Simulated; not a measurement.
# Monte Carlo simulation of the spins in YMnNi₄

YMnNi₄ (space group F4̄3m, No. 216); a = 6.945 Å. Classical Heisenberg spins (512 of them), simulated by Monte Carlo with exchange couplings computed with LDA.

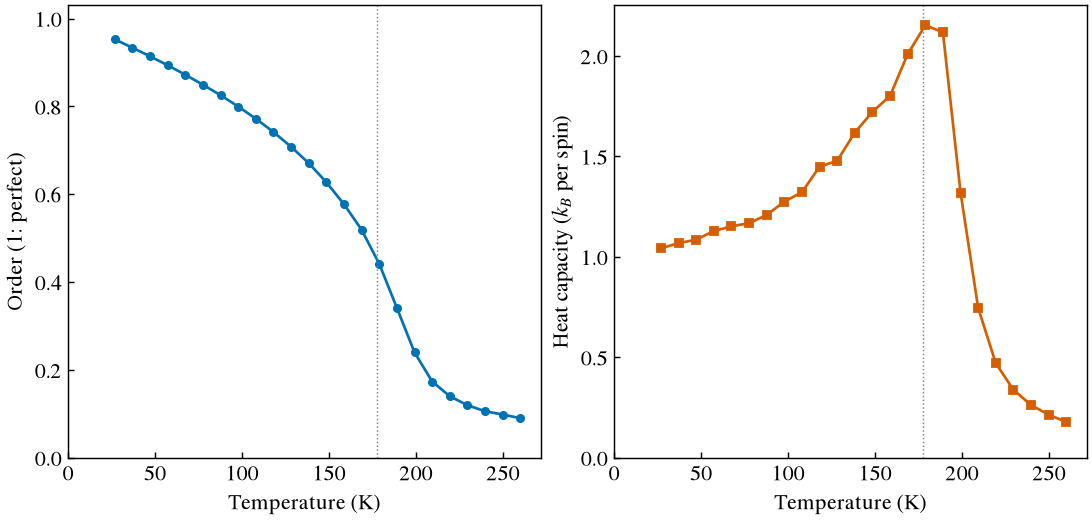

The heat capacity peaks near 178 K, where the ferromagnetic order breaks down. Mean-field theory with the same couplings puts the transition at 223 K, about 30 % higher, because it leaves out the fluctuations of neighbouring spins. Couplings and temperature belong to the order that was computed; the real material may order differently. Above the peak a little order remains because the simulated piece of crystal is finite, and the scatter of the points is statistical. Towards low temperature the heat capacity tends to one k_B per spin, not to zero: the spins are classical vectors.

The structure is taken as given: this run doesn't tell whether it is the form that the compound takes at room conditions.

Run time: 9.1 min on 4 threads of Arm Neoverse V2, shared host (SCF, exchange couplings and bands, from a saved state, LDA, spin-polarised, YMnNi4, 6 atoms, k-mesh 8×8×8, cutoff 420 eV). The earlier runs whose files it reads are not counted.
